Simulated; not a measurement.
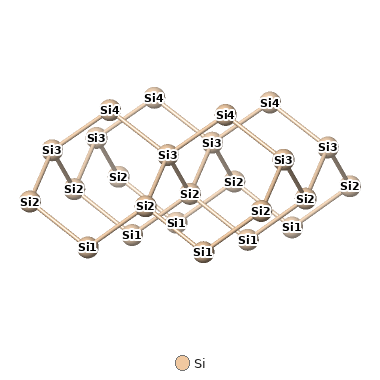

The system is Si on a Si(100) slab cut from the Fd-3m phase, its upper half relaxed before the scan (4 atoms of substrate and one adsorbate in a 1 × 1 cell); the picture shows it without the atoms that are moved over the map. Si is moved along a line over the surface and along the normal, above a rigid substrate. First axis: position of Si5 along the diagonal of the surface cell, from above Si4. Second axis: height of Si5 above the plane of Si4. The scan uses an 8 × 8 grid; 30 points were computed and 17 follow by symmetry. At 17 points there is no value (left out of the scan, as a rule where atoms come close). Points are written as (first, second). Energies are in eV, from the lowest grid point. Level of theory: DFT LDA, scalar-relativistic, plane waves, PAW. Settings: cutoff 420 eV, k-mesh 7×7×1, gaussian smearing 0.05 eV, spin-polarised.

Range: position of Si5 along the diagonal of the surface cell from 0.00 to 4.73 Å; height of Si5 above the plane of Si4 from −0.30 to 3.97 Å.

**What will the energy surface look like?**

The lowest grid point is at (2.70 Å, 0.37 Å) [nearest 2 Si at 2.55 Å]. Some other grid points that lie below all their computed neighbours, which need not make them true minima: (0.00 Å, 2.37 Å) [nearest 1 Si at 2.37 Å] (1.06 eV higher). The highest grid point, (0.00 Å, 1.70 Å) [nearest 1 Si at 1.70 Å], lies 5.00 eV above the lowest.

```
second ↓, first →  0.00  0.68  1.35  2.03  2.70  3.38  4.05  4.73
             3.97  3.27  3.30  3.38  3.46  3.49  3.46  3.38  3.30
             3.27  2.54  2.64  2.86  3.08  3.17  3.08  2.86  2.64
             2.77  1.68  1.84  2.22  2.61  2.78  2.61  2.22  1.84
             2.37  1.06  1.15  1.55  2.08  2.32  2.08  1.55  1.15
             1.70  5.00  2.88  0.94  1.00  1.27  1.00  0.94  2.88
             1.04     –     –     –  0.31  0.41  0.31     –     –
             0.37     –     –     –  0.65  0.00  0.65     –     –
            −0.30     –     –     –     –  0.98     –     –     –
```

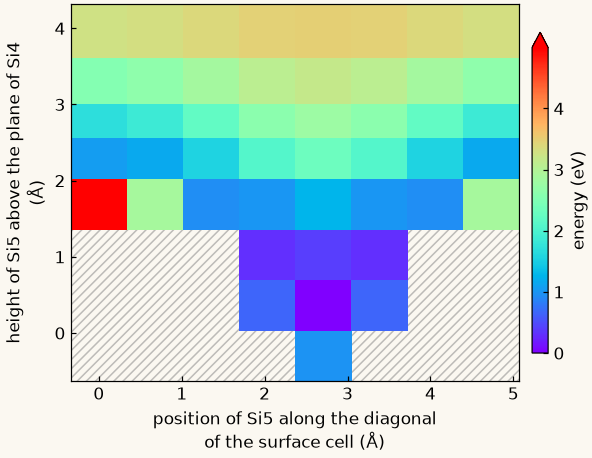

Drawn: one coloured cell a grid point, one colour for all values above the top of the scale, hatched blanks where no value was computed.

Time for the 30 points that were run: 22 min on 1 thread of Arm Neoverse V1, on a shared host.

PAW datasets: the set soft_1.
